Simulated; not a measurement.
# Formation energy and levels of the hydrogen on a lattice site H_O in SiO2 (P3_221)

Aim: at which Fermi levels does H_O in SiO2 (P3_221) change its charge? The model is a cell of 72 host atoms with 1 O taken out and 1 H put in.

Calculated with an electronic-structure code; place-levels on PBEsol runs: charge-transition levels and formation energies with image-charge correction and potential alignment at the atomic sites.

## Step 1: The structure

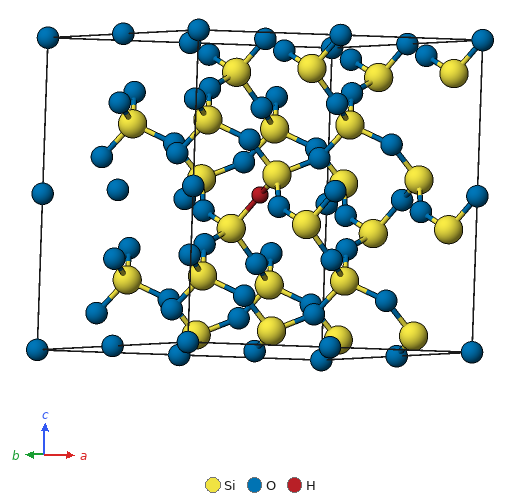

The cell as given, slightly off an axis (silicon yellow, oxygen blue, hydrogen red). Bonds to atoms that aren't drawn are left out. Some periodic images of atoms are drawn too.

The cell holds 72 atoms: 24 Si, 47 O and 1 H. Its edges and angles: a = 9.896 Å, b = 9.896 Å, c = 10.882 Å, α = 90.0°, β = 90.0°, γ = 120.0°. It derives from SiO2 (space group P3_221). Nearest the centre at fractional (0.294, 0.427, 0.441): H5 at 0.00 Å, Si11 at 1.62 Å, Si21 at 1.62 Å, O17 at 2.63 Å, O25 at 2.64 Å, O7 at 2.64 Å, O27 at 2.65 Å, O15 at 2.67 Å.

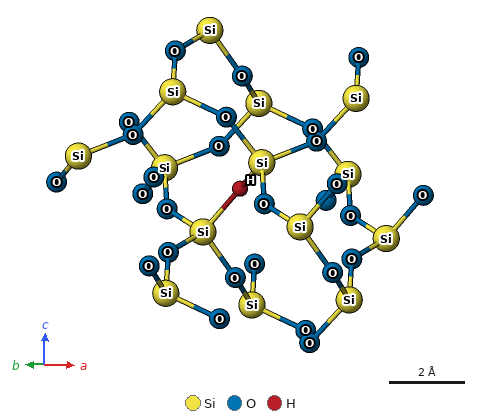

The atoms within 5 Å of the centre. Bonds to atoms that aren't drawn are left out.

Known beforehand: the electronic dielectric constant, (2.49, 2.49, 2.52), and the static one, (4.62, 4.62, 4.85), from a response run on this crystal (DFPT, PBEsol) at that run's own cell.

The cell's shortest repeat is 9.9 Å.

## Step 2: What was run first

A transition level is the Fermi level at which two charge states cost the same, so each charge needs its own total energy, at its own relaxed structure.

Each atom starts 0.05 Å or so off its site in a random direction. Forces are taken at one point at (¼, ¼, ¼). The cell holds 1 electron more than the neutral one, with a uniform background that keeps it neutral on the whole.

The sampling was tested on the host first: at the k-points planned (1x1x1 shifted 0.25 0.25 0.25) its energy lies 0.000 eV an atom from the dense-mesh value, under the bound of 0.02 eV set for this test; that bounds the host's error, not the defect's.

One state's input; the others differ in charge, spin, start and seed, and in occupations where the table says so.

Input file qm1.relax/input.yaml:

```yaml
crystal:
  lattice:
    - [9.89597334, 0.0, 0.0]
    - [-4.94798667, 8.57016431, 0.0]
    - [0.0, 0.0, 10.88247842]
  atoms:
    - { symbol: Si, position: [0.0, 0.23518716, 0.16666667] }
    - { symbol: Si, position: [0.26481284, 0.26481284, 0.0] }
[... 1 atom line left out ...]
    - { symbol: O, position: [0.0728039, 0.36653248, 0.27390324] }
    - { symbol: H, position: [0.29372858, 0.4271961, 0.44056991] }
[... 1 atom line left out ...]
    - { symbol: O, position: [0.20627142, 0.13346752, 0.39276342] }
[... 2 atom lines left out ...]
    - { symbol: Si, position: [0.0, 0.23518716, 0.66666667] }
    - { symbol: Si, position: [0.26481284, 0.26481284, 0.5] }
[... 3 atom lines left out ...]
    - { symbol: O, position: [0.13346752, 0.20627142, 0.60723658] }
[... 1 atom line left out ...]
    - { symbol: O, position: [0.4271961, 0.29372858, 0.55943009] }
[... 3 atom lines left out ...]
    - { symbol: Si, position: [0.23518716, 0.5, 0.33333333] }
[... 3 atom lines left out ...]
    - { symbol: O, position: [0.20627142, 0.63346752, 0.39276342] }
[... 1 atom line left out ...]
    - { symbol: O, position: [0.36653248, 0.5728039, 0.22609676] }
[... 1 atom line left out ...]
    - { symbol: Si, position: [0.26481284, 0.76481284, 0.5] }
[... 5 atom lines left out ...]
    - { symbol: O, position: [0.4271961, 0.79372858, 0.55943009] }
    - { symbol: O, position: [0.36653248, 0.5728039, 0.72609676] }
[... 3 atom lines left out ...]
    - { symbol: O, position: [0.5728039, 0.36653248, 0.27390324] }
[... 12 atom lines left out ...]
    - { symbol: O, position: [0.9271961, 0.29372858, 0.55943009] }
[... 1 atom line left out ...]
    - { symbol: Si, position: [0.5, 0.73518716, 0.16666667] }
[... 5 atom lines left out ...]
    - { symbol: O, position: [0.70627142, 0.63346752, 0.39276342] }
[... 2 atom lines left out ...]
    - { symbol: Si, position: [0.5, 0.73518716, 0.66666667] }
[... 4 atom lines left out ...]
    - { symbol: O, position: [0.63346752, 0.70627142, 0.60723658] }
[... 2 atom lines left out ...]
    - { symbol: O, position: [0.86653248, 0.5728039, 0.72609676] }
  host:
    repeats: [2, 2, 2]
    atoms:
      - { symbol: Si, position: [0.0, 0.47037431, 0.33333333] }
      - { symbol: Si, position: [0.52962569, 0.52962569, 0.0] }
      # ... 7 more atoms of the perfect host
total_charge: -1
basis:
  ecutwfc: 420
  xc_grid: 2
hamiltonian:
  xc: pbesol
kpoints:
  mp_grid: { grid: [1, 1, 1], shift: [0.25, 0.25, 0.25] }
scf:
  occupations: { method: fixed }
  max_iter: 80
output:
  forces: true
  charged_corrections:
    epsilon: [2.49, 2.49, 2.52]
    static_epsilon: [4.62, 4.62, 4.85]
    defect_position: [0.293451, 0.427731, 0.440576]
relax:
  f_tol: 0.02
  max_steps: 80
  random_displacement: { amplitude: 0.05, seed: 2069 }
checkpoint:
  write: "../qm1.relax.run"
  compress: false
  write_wavefunctions: true
  write_every: 100000
```

Run with:

```bash
$ dft run input.yaml --threads 8 --pin off --max-ram 22609MiB --backend cpu --events-out ev --progress --plain --runs-dir out
```

The relaxed structure is kept and the sampling changed to a 2×2×2 shifted mesh.

The run of this state that the levels use, under PBEsol:

Input file qm1.point/input.yaml:

```yaml
crystal:
  checkpoint: "../qm1.relax.run"
  host: checkpoint
total_charge: -1
basis:
  ecutwfc: 420
  xc_grid: 2
hamiltonian:
  xc: pbesol
kpoints:
  mp_grid: { grid: [2, 2, 2], shift: [0.5, 0.5, 0.5] }
scf:
  occupations: { method: fermi_dirac, width: 0.01 }
  max_iter: 80
output:
  forces: true
  eigenvalues: true
  charged_corrections:
    epsilon: [2.49, 2.49, 2.52]
    static_epsilon: [4.62, 4.62, 4.85]
    defect_position: [0.293451, 0.427731, 0.440576]
  eigenstates: { localisation: true }
  populations: true
  band_densities: [{ bands: [v1, v1] }, { bands: [c1, c1] }]
  write_density: true
  write_potential: true
  volumetric_format: npy
  elf: true
checkpoint:
  read: "../qm1.relax.run"
  write: "../qm1.point.run"
  compress: false
  write_wavefunctions: false
  write_every: 100000
```

Relaxations under PBEsol at one point at (¼, ¼, ¼); times on 8 threads of Arm Neoverse V2, shared host:

```csv
charge,moment (μB),occupations,outcome,steps,largest displacement against the far atoms (Å),time
−1,0,fixed,converged,31,1.59,2.7 min
0,1,fixed,converged,8,0.25,94 s
+1,0,fixed,converged,9,0.27,2.6 min
+2,1,fixed,not converged,1,-,5.5 min
+2,1,fermi-dirac,converged,10,0.26,4.6 min
```

Single points under PBEsol at a 2×2×2 shifted mesh; times on 8 threads of Arm Neoverse V2, shared host:

```csv
charge,moment (μB),occupations,outcome,time
−1,0,fermi-dirac,converged,47 s
0,1,fermi-dirac,converged,1.8 min
+1,0,fermi-dirac,converged,52 s
+2,1,fermi-dirac,converged,2.8 min
```

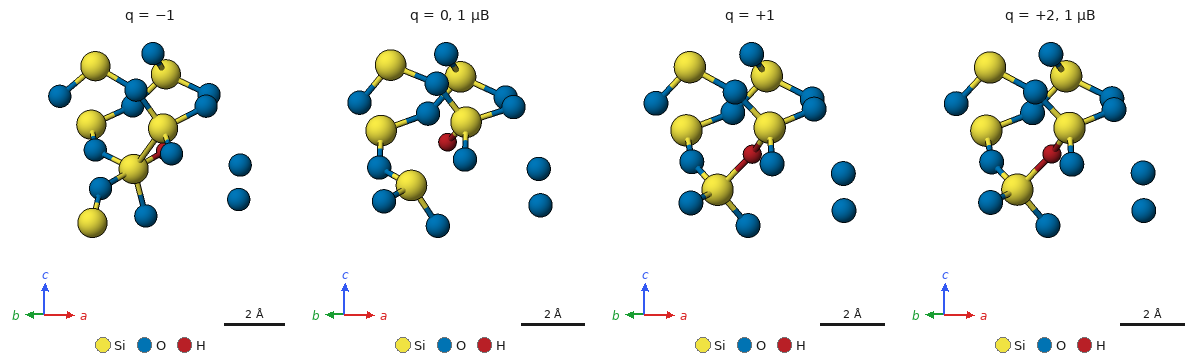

The structures near the centre after relaxation with PBEsol, by charge. Bonds to atoms that aren't drawn are left out.

Distances (Å) from H5 to the nearest atoms after relaxation with PBEsol:

```csv
charge,moment (μB),1.,2.,3.,4.,5.,6.
−1,0,Si 1.54,O 2.32,O 2.34,O 2.61,O 2.62,O 2.68
0,1,Si 1.55,Si 1.98,O 2.51,O 2.60,O 2.61,O 2.84
+1,0,Si 1.65,Si 1.69,O 2.52,O 2.54,O 2.55,O 2.55
+2,1,Si 1.65,Si 1.69,O 2.52,O 2.54,O 2.55,O 2.55
```

## Step 3: Levels against the band edges, PBEsol

A charged cell interacts with its images and the background, and its potential has another zero than the host's. place-levels removes the first by a point-charge model, screened by the static dielectric constant since the ions have relaxed around the charge, and the second by comparing potentials at atoms far from the defect.

The host is a run of the defect-free crystal in the same cutoffs, grids and k-points, so that basis and sampling errors cancel in part in the differences. Its band edges come from a run of the primitive cell that searches the zone for them. The host is run in a cell of 18 atoms on a matching mesh. Chemical potentials are energies per atom of O (O2 molecule) and H (H2 molecule), run with the same functional and cutoff.

Input file levels.point.yaml:

```yaml
host:
  run: host.point.run
  levels_from: { run: edges.point.run }
states: [qm1.point.run, q0_M1.point.run, qp1.point.run, qp2_M1.point.run]
geometry_from:
  qm1.point.run: qm1.relax.run
  q0_M1.point.run: q0_M1.relax.run
  qp1.point.run: qp1.relax.run
  qp2_M1.point.run: qp2_M1.relax_smeared.run
  host.point.run: host.relax.run
chemical_potentials:
  O:
    energy: -558.282649
    dataset: "<sha256 of the dataset>"
  H:
    energy: -15.609288
    dataset: "<sha256 of the dataset>"
epsilon: [2.49, 2.49, 2.52]
static_epsilon: [4.62, 4.62, 4.85]
vertical:
  - { from: qm1.point.run, to: qm1.point_neutral.run }
  - { from: qp1.point.run, to: qp1.point_neutral.run }
  - { from: qp2_M1.point.run, to: qp2_M1.point_neutral.run }
```

Run with:

```bash
$ dft place-levels levels.point.yaml -- --threads 8 --pin off --max-ram 22609MiB
```

Numbers of over 12 decimals in the logs are rounded to 6 here.

What it wrote:

```text
[... repeated set-up lines and file paths are left out, and long positions are rounded to six places ...]
(+2/+1) 0.000 eV above the valence edge (-0.786 eV without the band-filling correction), 5.721 eV under the conduction edge
(+1/0) 3.704 eV above the valence edge, 2.017 eV under the conduction edge
(0/-1) 3.777 eV above the valence edge, 1.945 eV under the conduction edge
formation energy of charge +2: +3.036 eV with the Fermi level at the valence edge
formation energy of charge +1: +3.036 eV with the Fermi level at the valence edge
formation energy of charge 0: +6.740 eV with the Fermi level at the valence edge
formation energy of charge -1: +10.517 eV with the Fermi level at the valence edge
vertical -1 to 0: no energy, since no alignment is typed
  the change from vertical[0].from (qm1.point.run) to vertical[0].to (qm1.point_neutral.run): by its potential at epsilon [2.49, 2.49, 2.52] it stands at 0.290 0.461 0.409, with an rms radius of about 2.2 Å (1.1 1.6 1.1 Å across the planes of the cell's [...]
vertical +1 to 0: no energy, since no alignment is typed
  the change from vertical[1].from (qp1.point.run) to vertical[1].to (qp1.point_neutral.run): by its potential at epsilon [2.49, 2.49, 2.52] it stands at 0.269 0.389 0.417, with an rms radius of about 2.2 Å (0.8 1.4 1.5 Å across the planes of the cell's [...]
vertical +2 to 0: no energy, since no alignment is typed
  the change from vertical[2].from (qp2_M1.point.run) to vertical[2].to (qp2_M1.point_neutral.run): by its potential at epsilon [2.49, 2.49, 2.52] it stands at 0.270 0.408 0.421, with an rms radius of about 4.1 Å (2.1 2.2 2.7 Å across the planes of the cell's [...]
  edges by pbesol of host.levels_from (edges.point.run), its mesh sampled to repeats of 27.21 Å (the valence edge +0.040 eV and the conduction edge -0.390 eV from those of the host's own run), gap 5.721 eV; the host is sampled to repeats of 19.79 Å
  the defect's cells are sampled to repeats of 19.79 Å, like sampling
  charge +2: -41376.7914 eV with its correction of +1.053 eV, at epsilon [4.62, 4.62, 4.85], aligned at sites: -0.3683 eV, mean over 36 atomic sites at or beyond 4.95 Å from the host's site at [0.2937, 0.4272, 0.4406] by the defect at [0.2935, 0.4277, [...]
  states[3] (qp2_M1.point.run): levels filled in part (TS 0.014 eV): its energy is of no whole electron's
  charge +1: -41375.3004 eV with its correction of +0.330 eV, at epsilon [4.62, 4.62, 4.85], aligned at sites: -0.1175 eV, mean over 36 atomic sites at or beyond 4.95 Å from the host's site at [0.2937, 0.4272, 0.4406] by the defect at [0.2935, 0.4277, [...]
  charge 0: +0.000 eV for its dipole among its images, +0.000 omitted
  charge -1: -41363.2665 eV with its correction of +0.447 eV, at epsilon [4.62, 4.62, 4.85], aligned at sites: +0.0002 eV, mean over 36 atomic sites at or beyond 4.95 Å from the host's site at [0.2937, 0.4272, 0.4406] by the defect at [0.2935, 0.4277, [...]
  of states[3] (qp2_M1.point.run): it parts from the run at its places by a charge that spreads by about 2.2 Å along one vector (1.5 Å or more is wide), by its potential at epsilon [2.49, 2.49, 2.52], taken for that of held ions (one typed too small widens [...]
  of states[2] (qp1.point.run): its displacements don't fall off away from the defect: farther atoms stand 0.029 Å off the host's places. [...]
  of states[1] (q0_M1.point.run): its displacements don't fall off away from the defect: farther atoms stand 0.027 Å off the host's places. [...]
  of states[0] (qm1.point.run): it parts from the run at its places by a charge that spreads by about 1.6 Å along one vector (1.5 Å or more is wide), by its potential at epsilon [2.49, 2.49, 2.52], taken for that of held ions (one typed too small widens it), [...]
  of vertical[0].from (qm1.point.run): its displacements don't fall off away from the defect: farther atoms stand 0.071 Å off the host's places. [...]
  of vertical[0].to (qm1.point_neutral.run): its displacements don't fall off away from the defect: farther atoms stand 0.071 Å off the host's places. [...]
  of vertical[1].from (qp1.point.run): its displacements don't fall off away from the defect: farther atoms stand 0.029 Å off the host's places. [...]
  of vertical[1].to (qp1.point_neutral.run): its displacements don't fall off away from the defect: farther atoms stand 0.029 Å off the host's places. [...]
  vertical[2].from (qp2_M1.point.run): levels filled in part (TS 0.014 eV): its energy is of no whole electron's
  of vertical[2].from (qp2_M1.point.run): its displacements don't fall off away from the defect: farther atoms stand 0.029 Å off the host's places. [...]
  of vertical[2].to (qp2_M1.point_neutral.run): its displacements don't fall off away from the defect: farther atoms stand 0.029 Å off the host's places. [...]
```

The job ended after 0.8 s (8 threads of Arm Neoverse V2, shared host).

Levels between the charges placed, in eV above the valence top:

```csv
,gap (eV),(+2/+1),(+1/0),(0/−1)
PBEsol,5.72,0.00,3.70,3.78
```

Corrections by state:

```csv
charge,moment (μB),image terms and alignment (eV),band filling (eV),ε used,"over the lowest of its charge, as the program ranks them, band filling apart (eV)"
+2,1.0,1.053,-0.786,"principal values (4.62, 4.62, 4.85)",0.000
+1,0.0,0.330,-,"principal values (4.62, 4.62, 4.85)",0.000
0,1.0,0.000,-,-,0.000
−1,0.0,0.447,-,"principal values (4.62, 4.62, 4.85)",0.000
```

The charged structures listed were also run neutral, and place-levels reads from each pair, by the potential or the spins, how wide the charge is by which they differ; that can be the carrier of either run.

```csv
charge,rms radius (Å),spread where it is widest against the cell (Å),wide from (Å),reading
+2,4.1,2.18,1.48,wide
+1,2.2,1.44,1.48,narrow
−1,2.2,1.58,1.48,wide
```

The neutral runs of these pairs need not share the spin of the lowest neutral state, and very wide values only mean spread over the cell.

From the program's caveats on the states, each cut to its opening words:

- charge +2 (1 μB): it parts from the run at its places by a charge that spreads by about 2.2 Å along one vector (1.5 Å or more is wide), by its potential at epsilon [2.49, 2.49, [...]
- charge +2 (1 μB): a band-filling correction moves a carrier to the host's band edge, which changes its energy by -0.786 eV
- charge +2 (1 μB): its alignment with the host at atomic sites is doubtful: the mean over the far sites moves by +0.1165 eV from their farther parts to their nearer, more than [...]
- charge +2 (1 μB), +1: its displacements don't fall off away from the defect: farther atoms stand 0.029 Å off the host's places
- charge 0 (1 μB): its displacements don't fall off away from the defect: farther atoms stand 0.027 Å off the host's places
- charge 0 (1 μB): flagged: stability check not made
- charge −1: it parts from the run at its places by a charge that spreads by about 1.6 Å along one vector (1.5 Å or more is wide), by its potential at epsilon [2.49, 2.49, [...]
- charge −1: its displacements don't fall off away from the defect: farther atoms stand 0.071 Å off the host's places

The host's formation energy from the elements is -2.852 eV per atom; it sets how far the chemical potentials can move.

Limit set by the element alone; other compounds of these elements are not counted. Chemical potentials from the elements' reference states: O 0.00 eV, Si -8.56 eV, H 0.00 eV. Formation energy by charge state (O-rich; gap 5.72 eV):

```csv
charge,at valence top (eV),at conduction bottom (eV),correction included (eV)
+2,3.04,14.48,0.27
+1,3.04,8.76,0.33
0,6.74,6.74,0.00
−1,10.52,4.80,0.45
```

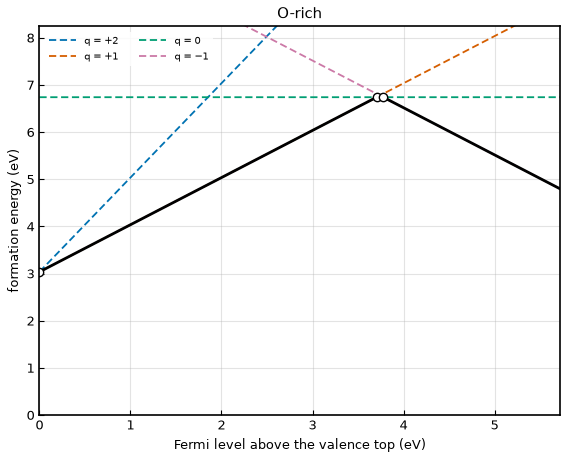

Formation energy against Fermi level; the thick line follows the lowest charge state and circles mark the transition levels.

(Continued in part 2 of 2.)

[Logs are printed without paths, hosts, clocks, repeated set-up lines and the standing remarks that a program may print on its own settings, such as how far it seeks lower states.]

[Hosts, paths, dates, database ids (printed as entryN), source tags and the programs' standing remarks are cut or masked in the printed files.]

[Where a table of states has a column of steps, it counts the stored structures, which are thinned; the runs took as many ionic steps or more.]

[A defect's name tells the site on which it was built; relaxed atoms can leave that site.]

[For some hosts the program warned that the k-mesh of the response run may be too coarse for force constants and the static dielectric constant; such warnings are not shown here.]
